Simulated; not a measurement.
# MgO (Fm-3m): Ga_Mg, q = +1

One charge state (+1) of a substitutional impurity in MgO (Fm-3m), run in a cell of 54 host atoms with 1 Mg taken out and 1 Ga put in.

Main program and level: unnamed code; plane-wave PAW DFT, r2SCAN; relaxation and single points of a defect supercell at fixed charge in a uniform background.

## Step 1: The structure

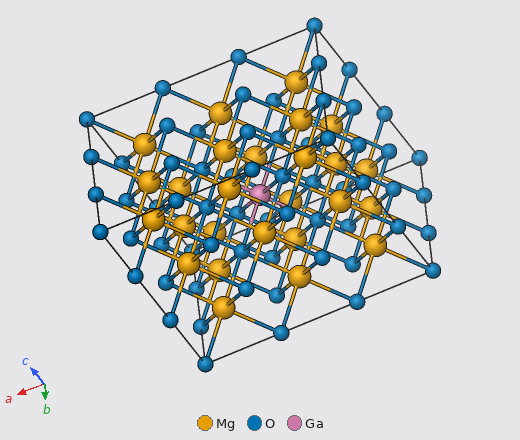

The cell as given, from a free direction (magnesium orange, oxygen blue, gallium pink). Bonds to atoms that aren't drawn are left out. Some periodic images of atoms are drawn too.

The cell holds 54 atoms: 26 Mg, 27 O and 1 Ga. Cell: a = 8.925 Å, b = 8.925 Å, c = 8.925 Å, α = 60.0°, β = 60.0°, γ = 60.0°. It derives from MgO (space group Fm-3m). Nearest the centre at fractional (0.667, 0.667, 0.333): Ga51 at 0.00 Å, O28 at 2.10 Å, O44 at 2.10 Å, O32 at 2.10 Å, O34 at 2.10 Å, O46 at 2.10 Å, O50 at 2.10 Å, Mg9 at 2.98 Å. The cell carries charge +1.

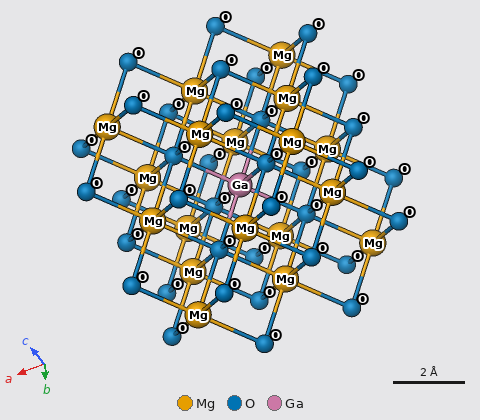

The atoms within 5 Å of the centre.

As a file:

```xyz
54
Lattice="0.0000 6.3112 6.3112 6.3112 0.0000 6.3112 6.3112 6.3112 0.0000" Properties=species:S:1:pos:R:3 pbc="T T T"
Mg    0.0000    0.0000    0.0000
O     2.1037    2.1037    2.1037
Mg    2.1037    2.1037    0.0000
O     4.2075    4.2075    2.1037
Mg    4.2075    4.2075    0.0000
O     6.3112    6.3112    2.1037
Mg    2.1037    0.0000    2.1037
O     4.2075    2.1037    4.2075
Mg    4.2075    2.1037    2.1037
O     6.3112    4.2075    4.2075
Mg    6.3112    4.2075    2.1037
O     8.4150    6.3112    4.2075
Mg    4.2075    0.0000    4.2075
O     6.3112    2.1037    6.3112
Mg    6.3112    2.1037    4.2075
O     8.4150    4.2075    6.3112
Mg    8.4150    4.2075    4.2075
O    10.5187    6.3112    6.3112
Mg    0.0000    2.1037    2.1037
O     2.1037    4.2075    4.2075
Mg    2.1037    4.2075    2.1037
O     4.2075    6.3112    4.2075
Mg    4.2075    6.3112    2.1037
O     6.3112    8.4150    4.2075
Mg    2.1037    2.1037    4.2075
O     4.2075    4.2075    6.3112
Mg    4.2075    4.2075    4.2075
O     6.3112    6.3112    6.3112
Mg    6.3112    6.3112    4.2075
O     8.4150    8.4150    6.3112
Mg    4.2075    2.1037    6.3112
O     6.3112    4.2075    8.4150
Mg    6.3112    4.2075    6.3112
O     8.4150    6.3112    8.4150
Mg    8.4150    6.3112    6.3112
O    10.5187    8.4150    8.4150
Mg    0.0000    4.2075    4.2075
O     2.1037    6.3112    6.3112
Mg    2.1037    6.3112    4.2075
O     4.2075    8.4150    6.3112
Mg    4.2075    8.4150    4.2075
O     6.3112   10.5187    6.3112
Mg    2.1037    4.2075    6.3112
O     4.2075    6.3112    8.4150
Mg    4.2075    6.3112    6.3112
O     6.3112    8.4150    8.4150
Mg    6.3112    8.4150    6.3112
O     8.4150   10.5187    8.4150
Mg    4.2075    4.2075    8.4150
O     6.3112    6.3112   10.5187
Ga    6.3112    6.3112    8.4150
O     8.4150    8.4150   10.5187
Mg    8.4150    8.4150    8.4150
O    10.5187   10.5187   10.5187
```

The host's dielectric constants go in as inputs: 3.24 for the electrons alone, 10.37 with the ions, from a response run on this crystal (DFPT, PBEsol) at that run's own cell.

The cell's shortest repeat is 8.9 Å.

## Step 2: Relaxation, r2SCAN

Random displacements of about 0.05 Å break the site symmetry at the start, so that the relaxation can reach a distorted minimum if there is one. Forces are taken at one point at (¼, ¼, ¼). The cell holds 1 electron fewer than the neutral one, with a uniform background that keeps it neutral on the whole.

Input file qp1.relax/input.yaml:

```yaml
crystal:
  lattice:
    - [0.0, 2.10374764, 2.10374764]
    - [2.10374764, 0.0, 2.10374764]
    - [2.10374764, 2.10374764, 0.0]
  atoms:
    - { symbol: Mg, position: [0.0, 0.0, 0.0] }
    - { symbol: O, position: [0.5, 0.5, 0.5] }
  supercell: [3, 3, 3]
  defects: [{ substitution: { at: 50, symbol: Ga } }]
total_charge: 1
basis:
  ecutwfc: 500
  xc_grid: 2
hamiltonian:
  xc: r2scan
  pseudopotentials: { kind: paw, paw: { folder: soft_1 } }
kpoints:
  mp_grid: { grid: [1, 1, 1], shift: [0.25, 0.25, 0.25] }
scf:
  occupations: { method: fixed }
  max_iter: 100
output:
  forces: true
  charged_corrections: { epsilon: 3.24, static_epsilon: 10.37 }
relax:
  f_tol: 0.02
  max_steps: 80
  random_displacement: { amplitude: 0.05, seed: 4627 }
checkpoint:
  write: "../qp1.relax.run"
  compress: false
  write_wavefunctions: true
  write_every: 100000
```

Launch:

```sh
> dft run input.yaml --threads 4 --pin off --max-ram 7536MiB --backend cpu --events-out ev --progress --plain --runs-dir out
```

Numbers of over 12 decimals in the logs are rounded to 6 here.

Output:

```text
[... repeated set-up lines and file paths are left out, and long positions are rounded to six places ...]
Engine: dft, aarch64-unknown-linux-gnu
Pseudopotentials: kind: paw
Pseudopotential: Mg, paw, valence charge 10, recommended cutoff 500 eV (meta_gga), soft_1/Mg.paw
Pseudopotential: O, paw, valence charge 6, recommended cutoff 500 eV (meta_gga), soft_1/O.paw
Pseudopotential: Ga, paw, valence charge 13, recommended cutoff 500 eV (meta_gga), soft_1/Ga.paw
Functional definition: r2SCAN
  parameter k0 = 0.174
  parameter k1 = 0.065
  parameter a1 = 4.9479
  exchange = r2scan_x(k0 = k0, k1 = k1, a1 = a1)
  correlation = r2scan_c
Crystal: 54 atoms, lattice volume = 502.776 Å³
Basis set: ecut = 500 eV, 12675 PW (Γ), exchange–correlation on 144×144×144 points (8 copies of the dense FFT grid, shifted against one another)
Bands: 271, of which v1, the nominal top of the filled ones, is band 217 counted from 1 (216 counted from 0)
Symmetry: 1 space group operations
k-points: 1
Non-local potential: Mg, projectors of the file, l = 0: 3, l = 1: 2, l = 2: 1
Non-local potential: O, projectors of the file, l = 0: 2, l = 1: 2, l = 2: 1
Non-local potential: Ga, projectors of the file, l = 0: 2, l = 1: 2, l = 2: 3, l = 3: 1
PAW form: soft (Blöchl's): semilocal exchange-correlation on the pseudo side does not see the compensation charge
PAW frozen core: Mg, regenerated for the run's functional (the file was generated under x = pbe(κ = 0.804, μ = 0.219515), c = pbe(β = 0.066725))
PAW frozen core: O, regenerated for the run's functional (the file was generated under x = pbe(κ = 0.804, μ = 0.219515), c = pbe(β = 0.066725))
PAW frozen core: Ga, regenerated for the run's functional (the file was generated under x = pbe(κ = 0.804, μ = 0.219515), c = pbe(β = 0.066725))
PAW one-centre angular grid: Mg, 302 points (default); XC on 224 Gauss nodes
PAW one-centre angular grid: O, 302 points (default); XC on 160 Gauss nodes
PAW one-centre angular grid: Ga, 590 points (default); XC on 160 Gauss nodes
Initial density: superposition of atomic densities (chi_scale 0.1, normalization cell, long waves kept (reshape's long-wave potential 0.06 eV rms))
Initial wavefunctions: pseudopotential atomic-orbital guess
Functional: x = r2scan, c = r2scan; τ floored in thin density (d = 2e-4 eV/Å³)
SCF iter   1: F=—  HF=-69314.707150 eV  |F-HF|=—  |Δ(HF+E_count)|=         —  Δρ=8.87e-2  dr2=2.22e1  dr2_τ=1.93e0  ethr=3.10e-3  ⟨swp⟩=5.0  Hψ=779  notcnv=0  defer=52
preconditioner: auto → Resta (q_TF=auto, 2.662 Å⁻¹)  ε∞=3.0  [insulator: Δε(μ)=4.978 eV  Ē_g=17.396 eV  n_scr=168 (ndim 8)  ℏωp=24.9 eV  f_vac=0.000  ε∞_Penn≈3.0]
SCF iter   2: F=—  HF=-69320.305426 eV  |F-HF|=—  |Δ(HF+E_count)|=    5.60e0  Δρ=4.45e-2  dr2=6.20e0  dr2_τ=2.73e-1  ethr=3.10e-3  ⟨swp⟩=2.0  Hψ=484  notcnv=0  defer=51
SCF iter   3: F=—  HF=-69323.849765 eV  |F-HF|=—  |Δ(HF+E_count)|=    3.54e0  Δρ=9.75e-3  dr2=3.15e-1  dr2_τ=2.87e-2  ethr=1.43e-3  ⟨swp⟩=2.0  Hψ=426  notcnv=0  defer=51
SCF iter   4: F=—  HF=-69324.053506 eV  |F-HF|=—  |Δ(HF+E_count)|=   2.04e-1  Δρ=4.19e-3  dr2=6.10e-2  dr2_τ=6.53e-3  ethr=7.25e-5  ⟨swp⟩=3.0  Hψ=339  notcnv=0  defer=52
SCF iter   5: F=—  HF=-69324.036916 eV  |F-HF|=—  |Δ(HF+E_count)|=   1.66e-2  Δρ=1.01e-3  dr2=2.77e-3  dr2_τ=1.58e-4  ethr=1.41e-5  ⟨swp⟩=3.0  Hψ=339  notcnv=0  defer=52
SCF iter   6: F=—  HF=-69324.040679 eV  |F-HF|=—  |Δ(HF+E_count)|=   3.76e-3  Δρ=3.10e-4  dr2=2.88e-4  dr2_τ=3.53e-5  ethr=6.38e-7  ⟨swp⟩=2.0  Hψ=386  notcnv=0  defer=52
SCF iter   7: F=—  HF=-69324.040610 eV  |F-HF|=—  |Δ(HF+E_count)|=   6.91e-5  Δρ=7.75e-5  dr2=1.35e-5  dr2_τ=2.00e-6  ethr=6.64e-8  ⟨swp⟩=2.0  Hψ=327  notcnv=0  defer=52
SCF iter   8: F=-69324.040630 eV  HF=-69324.040630 eV  |F-HF|=7.15e-7  |Δ(HF+E_count)|=   2.03e-5  Δρ=2.31e-5  dr2=1.24e-6  dr2_τ=1.69e-7  ethr=2.30e-9  ⟨swp⟩=4.0  Hψ=745  notcnv=0
SCF 1 converged in 8 iterations: F = -69324.040630 eV  dr2 = 1.24e-6
  greatest PAW one-centre occupation: 1.000 electrons in one spin orbital (limit 2), on the Mg atom at site 48 (counted from 0), in its partial waves of l = 0
relax step   1: F+E_penalty+E_count = -69324.04062950 eV  Δ(F+E_penalty+E_count) = +0.000e0 eV  max|allowed force component| = 2.013e0 eV/Å  Δτ_max = 0.0000 Å  (8 SCF iters, dr2 threshold 1.00e-5 eV, accepted)
[... the SCF cycles and remarks between the steps are left out from here to the last step ...]
relax step   2: F+E_penalty+E_count = -69325.13571674 eV  Δ(F+E_penalty+E_count) = -1.095e0 eV  max|allowed force component| = 9.574e-1 eV/Å  Δτ_max = 0.0713 Å  (6 SCF iters, dr2 threshold 1.00e-4 eV, accepted)
relax step   3: F+E_penalty+E_count = -69325.48036199 eV  Δ(F+E_penalty+E_count) = -3.446e-1 eV  max|allowed force component| = 3.602e-1 eV/Å  Δτ_max = 0.0862 Å  (6 SCF iters, dr2 threshold 5.73e-5 eV, accepted)
relax step   4: F+E_penalty+E_count = -69325.50042134 eV  Δ(F+E_penalty+E_count) = -2.006e-2 eV  max|allowed force component| = 5.821e-3 eV/Å  Δτ_max = 0.0213 Å  (4 SCF iters, dr2 threshold 1.84e-5 eV, accepted)
iter 1 solved again at ethr=2.21e-9 eV; its pass at ethr=3.10e-3 eV (dr2=9.60e-6 eV) is discarded
SCF iter   1: F=—  HF=-69325.500417 eV  |F-HF|=—  |Δ(HF+E_count)|=         —  Δρ=6.14e-5  dr2=9.60e-6  dr2_τ=1.31e-6  ethr=2.21e-9  ⟨swp⟩=1.0  Hψ=662  notcnv=0  defer=52
SCF iter   2: F=—  HF=-69325.500421 eV  |F-HF|=—  |Δ(HF+E_count)|=   4.84e-6  Δρ=3.60e-5  dr2=3.57e-6  dr2_τ=2.49e-7  ethr=2.21e-9  ⟨swp⟩=2.0  Hψ=305  notcnv=0  defer=52
SCF iter   3: F=—  HF=-69325.500423 eV  |F-HF|=—  |Δ(HF+E_count)|=   2.06e-6  Δρ=9.44e-6  dr2=3.25e-7  dr2_τ=2.06e-8  ethr=8.22e-10  ⟨swp⟩=2.0  Hψ=391  notcnv=0  defer=52
SCF iter   4: F=-69325.500423 eV  HF=-69325.500423 eV  |F-HF|=1.60e-9  |Δ(HF+E_count)|=   1.69e-7  Δρ=2.35e-6  dr2=2.06e-8  dr2_τ=1.45e-9  ethr=2.30e-11  ⟨swp⟩=5.0  Hψ=824  notcnv=0
SCF 5 converged in 4 iterations: F = -69325.500423 eV  dr2 = 2.06e-8
relax step   5: F+E_penalty+E_count = -69325.50042324 eV  Δ(F+E_penalty+E_count) = -1.902e-6 eV  max|allowed force component| = 5.919e-3 eV/Å  Δτ_max = 0.0000 Å  (4 SCF iters, accepted)
NSCF: frozen V_eff on 1 k-points
the band table was solved once a step of the walk had ended and its energy, with any forces and stress, was formed, with the checks that follow a solve (1128 applications of the Hamiltonian). They found nothing against the state; [...]
iter 1 solved again at ethr=4.74e-12 eV; its pass at ethr=3.10e-3 eV (dr2=2.06e-8 eV) is discarded
SCF iter   1: F=—  HF=-69325.500423 eV  |F-HF|=—  |Δ(HF+E_count)|=         —  Δρ=2.35e-6  dr2=2.06e-8  dr2_τ=1.45e-9  ethr=4.74e-12  ⟨swp⟩=1.0  Hψ=753  notcnv=0
SCF iter   2: F=-69325.500423 eV  HF=-69325.500423 eV  |F-HF|=1.51e-9  |Δ(HF+E_count)|=   4.00e-9  Δρ=1.37e-6  dr2=7.55e-9  dr2_τ=4.65e-10  ethr=4.74e-12  ⟨swp⟩=3.0  Hψ=524  notcnv=0
SCF 6 converged in 2 iterations: F = -69325.500423 eV  dr2 = 7.55e-9
NSCF: frozen V_eff on 1 k-points
the band table was solved once a step of the walk had ended and its energy, with any forces and stress, was formed, with the checks that follow a solve (792 applications of the Hamiltonian). They found nothing against the state; [...]
SCF converged after 2 iterations
Free energy (F): -69325.500423 eV
Harris-Foulkes:  -69325.500423 eV  (|F-HF|=1.51e-9)
Internal energy: -69325.500423 eV  (E = F + TS)
E sigma→0 (E₀):  -69325.500423 eV
Fermi energy:    7.768250 eV
--- Per-component energies (eV) ---
  E_band       = -8114.086990
  E_kinetic    = 6628.469576
  E_local      = -45394.995380  (includes V_loc(G=0)·N_el)
  E_nonlocal   = 6379.647673
  E_hartree    = 15520.416368
  E_xc         = -2684.396840
  E_vxc        = -3841.450780  (∫ρ·V_xc dr)
  E_paw        = -14383.260656  (= ΣΔE_a)
  E_vpaw       = -3171.058811  (= ΣTr[D̂ρ^β])
  E_aug_tail   = 0.007754  (compensation charges beyond the density's cutoff)
  E_vtau       = 244.461030  (kinetic-family band-sum trace: ∫τ·v_τ [+ j·A + Jᵃ·Aᵃ] dr)
  E_ewald      = -35389.192033
  E_core_change = -2.196885  (= ΣΔE_core)
  E_smearing   = -0.000000  (= −TS)
  E_closure    = -0.000000  (closes the sum)
  E_deformation_potential = 18.455795  (in the stress; not in F)
  Σ components = -69325.500423   (vs F -69325.500423, Δ=0.00e0)
--- Forces (eV/Å), atoms counted from 1 ---
  atom   1  Mg    -0.00074764    -0.00090594    -0.00487890
  atom   2  O     -0.00096093     0.00081486     0.00002829
  [... 25 atoms left out ...]
  atom  28  O     -0.00435903    -0.00278637     0.00217905
  [... 3 atoms left out ...]
  atom  32  O     -0.00593993     0.00323354    -0.00186008
  [... 1 atom left out ...]
  atom  34  O     -0.00292634     0.00299176     0.00454866
  atom  35  Mg     0.00132621    -0.00033503    -0.00063615
  [... 8 atoms left out ...]
  atom  44  O     -0.00237846    -0.00438413    -0.00233643
  [... 1 atom left out ...]
  atom  46  O      0.00254090    -0.00184125     0.00530101
  atom  47  Mg    -0.00026716     0.00185732    -0.00108751
  [... 2 atoms left out ...]
  atom  50  O      0.00222894     0.00395279     0.00473252
  atom  51  Ga     0.00470449    -0.00271232    -0.00540292
  [... 1 atom left out ...]
  atom  53  Mg     0.00087855     0.00098808    -0.00050744
  [... 1 atom left out ...]
  max |Σ_I F_I| component: 2.89e-2 eV/Å
--- Charged-cell corrections in eV (Makov–Payne, q = +1.000 e, ε = 10.370) ---
  F (periodic)     = -69325.500423  (uncorrected; the corrections below are reported, never added to it)
  E_corr1          = +0.252188  (monopole, q²α_M/2εL)
  F Makov-Payne    = -69325.248235  (F + E_corr1; no measured alignment; for a localised charge, not one spread in a band: unchecked)
  no potential alignment in this run, which stands beside a crystal: run the host's input off dft write-host-input, and read the two finished runs by dft place-levels (neither reads a slab, a wire or a sheet, whose cell leaves a vacuum)
--- Band table (eV) ---
  k-point 0: bands = ["-67.1564", "-67.1535", "-67.1534", "-67.1533", [... 263 left out ...] "21.3774", "21.3776", "21.4325", "21.5148"]
--- Relaxed structure (5 steps of the walk, 5 accepted, 0 SCFs on fresh bases) ---
  F+E_penalty+E_count = -69325.50042324 eV   max|allowed force component| = 5.919e-3 eV/Å
  atoms:
    - { symbol: Mg, position: [0.001973, 0.001487, -0.002364] }
    - { symbol: O, position: [0.167286, 0.166842, 0.165129] }
    [... 25 atoms left out ...]
    - { symbol: O, position: [0.506368, 0.505904, 0.493118] }
    [... 3 atoms left out ...]
    - { symbol: O, position: [0.506330, 0.827662, 0.171380] }
    [... 1 atom left out ...]
    - { symbol: O, position: [0.506477, 0.827746, 0.493255] }
    - { symbol: Mg, position: [0.331838, 0.666811, 0.667771] }
    [... 8 atoms left out ...]
    - { symbol: O, position: [0.828081, 0.505921, 0.171423] }
    [... 1 atom left out ...]
    - { symbol: O, position: [0.828237, 0.505981, 0.493265] }
    - { symbol: Mg, position: [0.667299, 0.331350, 0.667770] }
    [... 2 atoms left out ...]
    - { symbol: O, position: [0.828165, 0.827698, 0.171550] }
    - { symbol: Ga, position: [0.667379, 0.666805, 0.332270] }
    [... 1 atom left out ...]
    - { symbol: Mg, position: [0.667354, 0.666871, 0.667743] }
    [... 1 atom left out ...]
```

The job ended after 100 s (4 threads of Arm Neoverse N1, shared host; peak memory 1.5 GiB).

The steps of the relaxation:

| step | energy less that of the first step (eV) | largest force component (eV/Å) |
| --- | --- | --- |
| 1 | 0.0000 | 2.0127 |
| 2 | -1.0951 | 0.9574 |
| 3 | -1.4397 | 0.3602 |
| 4 | -1.4598 | 0.0058 |
| 5 | -1.4598 | 0.0059 |

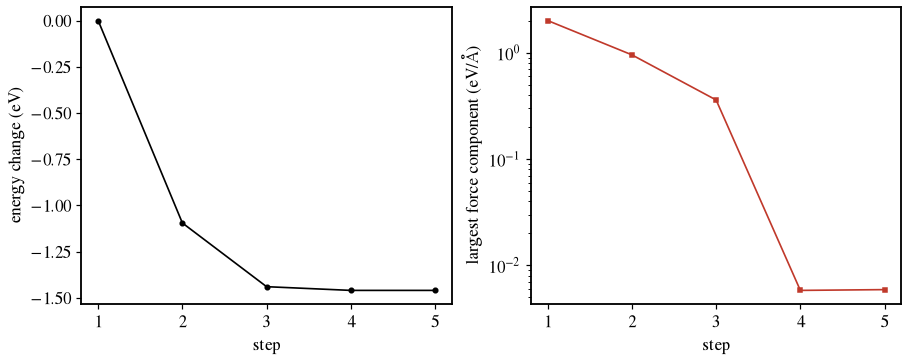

Energy and largest force along the relaxation.

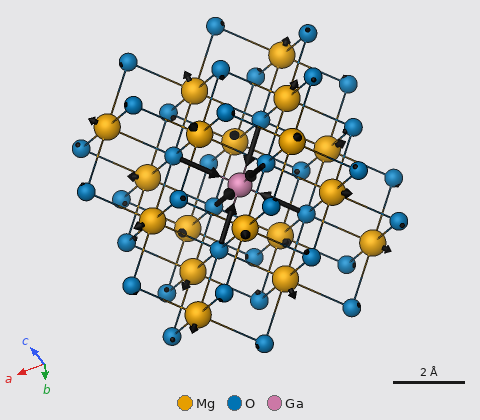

Displacements in the relaxation from the typed sites near the centre, exaggerated, the mean shift taken out; the longest in the cell stands for 0.07 Å.

The atoms that moved most (Å, from the sites as typed, ahead of the random displacement, the mean shift of all atoms taken out):

| atom | dx | dy | dz | length |
| --- | --- | --- | --- | --- |
| O50 | 0.001 | 0.001 | -0.073 | 0.073 |
| O44 | 0.073 | -0.001 | -0.001 | 0.073 |
| O28 | -0.001 | -0.001 | 0.072 | 0.073 |
| O34 | -0.072 | 0.001 | 0.001 | 0.072 |
| O46 | 0.001 | -0.072 | 0.001 | 0.072 |
| O32 | -0.001 | 0.072 | -0.001 | 0.072 |
| Mg15 | 0.000 | 0.014 | 0.014 | 0.020 |
| Mg49 | -0.014 | -0.014 | -0.001 | 0.019 |

The largest force component ends at 0.0059 eV/Å, within the tolerance of 0.02 eV/Å. The energy fell by 1.46 eV, counted from the randomly displaced start.

Neighbours of Ga51 at the end:

| atom | distance (Å) |
| --- | --- |
| O50 | 2.030 |
| O44 | 2.031 |
| O46 | 2.031 |
| O28 | 2.032 |
| O34 | 2.032 |
| O32 | 2.032 |
| Mg13 | 2.994 |
| Mg9 | 2.994 |
| Mg37 | 2.994 |
| Mg47 | 2.994 |
| Mg15 | 2.994 |
| Mg45 | 2.994 |
| Mg39 | 2.994 |
| Mg53 | 2.994 |
| Mg49 | 2.994 |
| Mg21 | 2.994 |

[end of part 1 of 2]

[Logs are printed without paths, hosts, clocks, repeated set-up lines and the standing remarks that a program may print on its own settings, such as how far it seeks lower states.]

[Hosts, paths, dates, database ids (printed as entryN), source tags and the programs' standing remarks are cut or masked in the printed files.]

[A defect's name tells the site on which it was built; relaxed atoms can leave that site.]

[For some hosts the program warned that the k-mesh of the response run may be too coarse for force constants and the static dielectric constant; such warnings are not shown here.]
